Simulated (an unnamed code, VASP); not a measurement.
# EuS: VASP beside the unnamed code

One calculation is typed for both programs; each brings its own data sets and cutoff. How far apart do they land?

Method: plane waves, with VASP 6.6.1 beside it; band structure at LDA, in the unnamed code.

## Step 1: The starting structure

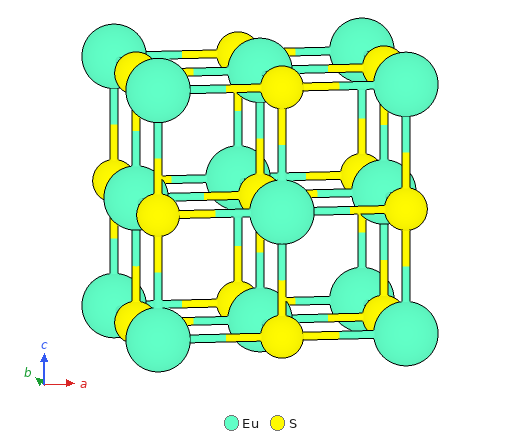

Start, viewed slightly off an axis; europium green, sulfur yellow. This picture shows the conventional cell, with its axes. Some periodic images of atoms are drawn too.

As a file:

```cif
data_structure
_symmetry_space_group_name_H-M 'P 1'
_symmetry_Int_Tables_number 1
_cell_length_a 3.9979
_cell_length_b 3.9979
_cell_length_c 3.9979
_cell_angle_alpha 60.000
_cell_angle_beta 60.000
_cell_angle_gamma 60.000
_cell_volume 45.19
loop_
_atom_site_label
_atom_site_type_symbol
_atom_site_fract_x
_atom_site_fract_y
_atom_site_fract_z
_atom_site_occupancy
Eu1 Eu 0.00000 0.00000 0.00000 1
S2 S 0.50000 0.50000 0.50000 1
```

## Step 2: VASP: band structure, LDA

The same path points are solved in both programs, so levels can be compared one by one.

Lines of VASP's logs that name or quote its potential files are left out.

Contents of INCAR:

```
SYSTEM = EuS
PREC = Accurate
ENCUT = 400
EDIFF = 1E-06
NELM = 150
ISMEAR = 0
SIGMA = 0.03
LREAL = .FALSE.
ALGO = Normal
GGA = CA
NBANDS = 29
ISPIN = 2
MAGMOM = 7 0
LASPH = .TRUE.
LMAXMIX = 6
AMIX = 0.2
BMIX = 1E-04
AMIX_MAG = 0.8
BMIX_MAG = 1E-04
LORBIT = 11
LWAVE = .FALSE.
LCHARG = .FALSE.
KPAR = 4
```

Contents of POSCAR:

```
EuS
1.0
    0.0000000000      2.8269759171      2.8269759171
    2.8269759171      0.0000000000      2.8269759171
    2.8269759171      2.8269759171      0.0000000000
Eu S
1 1
Direct
    0.0000000000      0.0000000000      0.0000000000
    0.5000000000      0.5000000000      0.5000000000
```

Contents of KPOINTS:

```
Automatic mesh
0
Gamma
6 6 6
0 0 0
```

Contents of KPOINTS_OPT:

```
Line mode
10
Line-mode
Reciprocal
  0.00000000   0.00000000   0.00000000 GAMMA
  0.50000000   0.00000000   0.50000000 X

  0.50000000   0.00000000   0.50000000 X
  0.50000000   0.25000000   0.75000000 W

  0.50000000   0.25000000   0.75000000 W
  0.37500000   0.37500000   0.75000000 K

  0.37500000   0.37500000   0.75000000 K
  0.00000000   0.00000000   0.00000000 GAMMA

  0.00000000   0.00000000   0.00000000 GAMMA
  0.50000000   0.50000000   0.50000000 L

  0.50000000   0.50000000   0.50000000 L
  0.62500000   0.25000000   0.62500000 U

  0.62500000   0.25000000   0.62500000 U
  0.50000000   0.25000000   0.75000000 W

  0.50000000   0.25000000   0.75000000 W
  0.50000000   0.50000000   0.50000000 L

  0.50000000   0.50000000   0.50000000 L
  0.37500000   0.37500000   0.75000000 K

  0.62500000   0.25000000   0.62500000 U
  0.50000000   0.00000000   0.50000000 X
```

The projector-augmented-wave data sets are Eu and S (PBE family, release 64).

Started as:

```bash
$ mpirun -np 4 vasp_std
```

Numbers of over 12 decimals in the logs are rounded to 6 here.

The log of the run:

```text
[banner, memory and clock lines left out]
running    4 mpi-ranks, on    1 nodes
 distrk:  each k-point on    1 cores,    4 groups
 distr:  one band on    1 cores,    1 groups

 POSCAR found type information on POSCAR EuS
 POSCAR found :  2 types and       2 ions
|                                                                             |
|               ----> ADVICE to this user running VASP <----                  |
|                                                                             |
|     You enforced a specific xc type in the INCAR file but a different       |
|     [... a line on the potential file left out ...]
|     I HOPE YOU KNOW WHAT YOU ARE DOING!                                     |
|                                                                             |

 LDA part: xc-table for (Slater(with rela. corr.)+CA(PZ))
 , standard interpolation
 POSCAR, INCAR and KPOINTS ok, starting setup
 FFT: planning ... GRIDC
 FFT: planning ... GRID_SOFT
 FFT: planning ... GRID
 WAVECAR not read
 entering main loop
       N       E                     dE             d eps       ncg     rms          rms(c)
DAV:   1     0.125128318888E+03    0.12513E+03   -0.68994E+03  2725   0.264E+03
DAV:   2    -0.107741821694E+01   -0.12621E+03   -0.10960E+03  2549   0.313E+02
DAV:   3    -0.159131580369E+02   -0.14836E+02   -0.14368E+02  2422   0.728E+01
DAV:   4    -0.186470716733E+02   -0.27339E+01   -0.26976E+01  3469   0.191E+01
DAV:   5    -0.187090040424E+02   -0.61932E-01   -0.61891E-01  2714   0.446E+00    0.336E+01
DAV:   6    -0.207516192362E+02   -0.20426E+01   -0.10736E+00  2699   0.128E+01    0.225E+01
DAV:   7    -0.207436526649E+02    0.79666E-02   -0.81767E-01  2810   0.107E+01    0.157E+01
DAV:   8    -0.207339308611E+02    0.97218E-02   -0.18536E-01  2977   0.535E+00    0.125E+01
DAV:   9    -0.207548808055E+02   -0.20950E-01   -0.28972E-01  2963   0.571E+00    0.285E+00
DAV:  10    -0.207281182370E+02    0.26763E-01   -0.17696E-01  2534   0.483E+00    0.906E-01
DAV:  11    -0.207236648084E+02    0.44534E-02   -0.89228E-03  3249   0.992E-01    0.514E-01
DAV:  12    -0.207232210389E+02    0.44377E-03   -0.22171E-03  3328   0.418E-01    0.352E-01
DAV:  13    -0.207230824453E+02    0.13859E-03   -0.46136E-04  3460   0.218E-01    0.197E-01
DAV:  14    -0.207230615928E+02    0.20852E-04   -0.47904E-04  3040   0.243E-01    0.695E-02
DAV:  15    -0.207230579632E+02    0.36295E-05   -0.85727E-05  3412   0.903E-02    0.583E-02
DAV:  16    -0.207230586732E+02   -0.70997E-06   -0.34810E-06  2931   0.108E-02
   1 F= -.20723059E+02 E0= -.20722543E+02  d E =-.103167E-02  mag=     6.9152
 Start KPOINTS_OPT (optional k-point list driver)
k-point batch [1-16\100]
       N       E                     dE             ncg
DAV:   1     0.143262926589E+03   -0.78080E+04     2744
DAV:   2    -0.173228622396E+04   -0.18755E+04     2582
DAV:   3    -0.193503374298E+04   -0.20275E+03     2573
DAV:   4    -0.196042036367E+04   -0.25387E+02     3583
DAV:   5    -0.196120187252E+04   -0.78151E+00     2719
DAV:   6    -0.196124851383E+04   -0.46641E-01     3054
DAV:   7    -0.196125094157E+04   -0.24277E-02     2786
DAV:   8    -0.196125099454E+04   -0.52969E-04     2974
DAV:   9    -0.196125099705E+04   -0.25178E-05     2062
DAV:  10    -0.196125099732E+04   -0.26543E-06     1515
[...]
k-point batch [97-100\100]
       N       E                     dE             ncg
DAV:   1     0.825816271310E+04   -0.28273E+04      696
DAV:   2     0.782286236599E+04   -0.43530E+03      619
DAV:   3     0.777706424785E+04   -0.45798E+02      646
DAV:   4     0.777118421210E+04   -0.58800E+01      884
DAV:   5     0.777100278421E+04   -0.18143E+00      651
DAV:   6     0.777098750257E+04   -0.15282E-01      819
DAV:   7     0.777098713184E+04   -0.37073E-03      627
DAV:   8     0.777098711543E+04   -0.16408E-04      819
DAV:   9     0.777098711414E+04   -0.12866E-05      451
DAV:  10     0.777098711410E+04   -0.44301E-07      355
```

Hardware: 4 MPI ranks of Intel Xeon 6975P-C (Granite Rapids), shared host.

From OUTCAR (step 2):

```text
ion  position               nearest neighbor table
   1  0.000  0.000  0.000-   2 2.83   2 2.83   2 2.83   2 2.83   2 2.83   2 2.83
   2  0.500  0.500  0.500-   1 2.83   1 2.83   1 2.83   1 2.83   1 2.83   1 2.83

  LATTYP: Found a face centered cubic cell.
 ALAT       =     5.6539518342

 Subroutine GETGRP returns: Found 48 space group operations
 (whereof 48 operations were pure point group operations)

The static configuration has the point symmetry O_h .

 Found     16 irreducible k-points:

   k-points           NKPTS =     16   k-points in BZ     NKDIM =     16   number of bands    NBANDS=     29

   dimension x,y,z NGX =    28 NGY =   28 NGZ =   28
   dimension x,y,z NGXF=    56 NGYF=   56 NGZF=   56

   ENCUT  =  400.0 eV  29.40 Ry    5.42 a.u.   6.52  6.52  6.52*2*pi/ulx,y,z

   NELECT =      23.0000    total number of electrons

 k-points in reciprocal lattice and weights: Automatic mesh
   0.00000000  0.00000000  0.00000000       0.005
   0.16666667  0.00000000  0.00000000       0.037
   0.33333333  0.00000000  0.00000000       0.037
   0.50000000  0.00000000  0.00000000       0.019
   0.16666667  0.16666667  0.00000000       0.028
   0.33333333  0.16666667  0.00000000       0.111
   0.50000000  0.16666667  0.00000000       0.111
  -0.33333333  0.16666667  0.00000000       0.111
  -0.16666667  0.16666667  0.00000000       0.056
[...]
-0.33333333  0.33333333  0.16666667       0.111
  -0.33333333  0.50000000  0.16666667       0.056

 average (electrostatic) potential at core
       1 -37.6708       2 -86.8481

 E-fermi :   4.9598

 spin component 1
 k-point     1 :       0.0000    0.0000    0.0000
  band No.  band energies     occupation
    ...
      8       2.1351      1.00000
      9       4.4824      1.00000
     10       4.7044      1.00000
     11       4.7044      1.00000
     12       4.7044      1.00000
     13       5.1826      0.00000
     14       5.1826      0.00000
     15       5.1826      0.00000
     16       5.8393      0.00000
     17       5.8393      0.00000
    ...

 k-point     2 :       0.1667    0.0000    0.0000
  band No.  band energies     occupation
    ...
     11       4.6288      1.00000
     12       4.7063      1.00000
     13       4.8051      1.00000
     14       4.8483      1.00000
     15       4.8483      1.00000
     16       6.2609      0.00000
     17       6.4595      0.00000
     18       6.4595      0.00000
     19       8.0621      0.00000
     20       8.1352      0.00000
    ...

 k-point     3 :       0.3333    0.0000    0.0000
  band No.  band energies     occupation
    ...
     11       4.5462      1.00000
     12       4.6702      1.00000
     13       4.6702      1.00000
     14       4.6974      1.00000
     15       4.7096      1.00000
     16       7.0547      0.00000
     17       7.8571      0.00000
     18       7.8571      0.00000
     19       9.6959      0.00000
     20      10.5503      0.00000
    ...

 k-point     4 :       0.5000    0.0000    0.0000
  band No.  band energies     occupation
    ...
     11       4.5199      1.00000
     12       4.6326      1.00000
     13       4.6326      1.00000
     14       4.6911      1.00000
     15       4.7109      1.00000
     16       8.4330      0.00000
     17       8.6782      0.00000
     18       9.0190      0.00000
     19       9.0190      0.00000
     20      12.3245      0.00000
    ...

 k-point     5 :       0.1667    0.1667    0.0000
  band No.  band energies     occupation
    ...
      9       4.4017      1.00000
     10       4.6288      1.00000
     11       4.6288      1.00000
     12       4.6617      1.00000
     13       4.7469      1.00000
     14       4.9720      0.28377
     15       4.9720      0.28376
     16       5.2562      0.00000
     17       7.1701      0.00000
     18       7.2376      0.00000
    ...

 k-point     6 :       0.3333    0.1667    0.0000
  band No.  band energies     occupation
    ...
     11       4.5794      1.00000
     12       4.6456      1.00000
     13       4.6544      1.00000
     14       4.7299      1.00000
     15       4.8096      1.00000
     16       5.6503      0.00000
     17       8.2117      0.00000
     18       8.2252      0.00000
     19       8.8787      0.00000
     20       8.8875      0.00000
    ...

  Total       -0.0439683     -0.0439683     -0.0439683      0.0000000     -0.0000000     -0.0000000
  in kB       -1.5590265     -1.5590265     -1.5590265      0.0000000     -0.0000000     -0.0000000
  external PRESSURE =      -1.5590265 kB  Pullay stress =       0.0000000 kB

  energy-cutoff  :      400.00
  volume of cell :       45.19
      direct lattice vectors                 reciprocal lattice vectors
     0.000000000  2.826975917  2.826975917    -0.176867442  0.176867442  0.176867442
     2.826975917  0.000000000  2.826975917     0.176867442 -0.176867442  0.176867442
     2.826975917  2.826975917  0.000000000     0.176867442  0.176867442 -0.176867442

 POSITION                                       TOTAL-FORCE (eV/Angst)
 -----------------------------------------------------------------------------------
      0.00000      0.00000      0.00000         0.000000      0.000000     -0.000000
      2.82698      2.82698      2.82698         0.000000      0.000000      0.000000
 -----------------------------------------------------------------------------------
    total drift:                               -0.000000      0.000000      0.000000

  FREE ENERGIE OF THE ION-ELECTRON SYSTEM (eV)
  ---------------------------------------------------
  free  energy   TOTEN  =       -20.7230586732 eV

  energy  without entropy=      -20.7220270072  energy(sigma->0) =      -20.72254284

 total charge
# of ion       s       p       d       f       tot
--------------------------------------------------
    1        2.028   5.700   0.441   6.577  14.747
    2        1.311   2.436   0.000   0.000   3.747
--------------------------------------------------
tot          3.339   8.136   0.441   6.577  18.493

 magnetization (x)
# of ion       s       p       d       f       tot
--------------------------------------------------
    1       -0.009  -0.083   0.111   6.526   6.545
    2       -0.007  -0.055   0.000   0.000  -0.062
--------------------------------------------------
tot         -0.016  -0.138   0.111   6.526   6.483

[... 6 further parts left out ...]
```

The run ends at a pressure of -0.16 GPa.

(Part 1 of 2 ends here.)

[Lines on the potential files, build, host, timing and source positions are cut from VASP's logs without a mark.]

[Logs are printed without paths, hosts, clocks, repeated set-up lines and the standing remarks that a program may print on its own settings, such as how far it seeks lower states.]

[Hosts, paths, dates, database ids (printed as entryN), source tags and the programs' standing remarks are cut or masked in the printed files.]
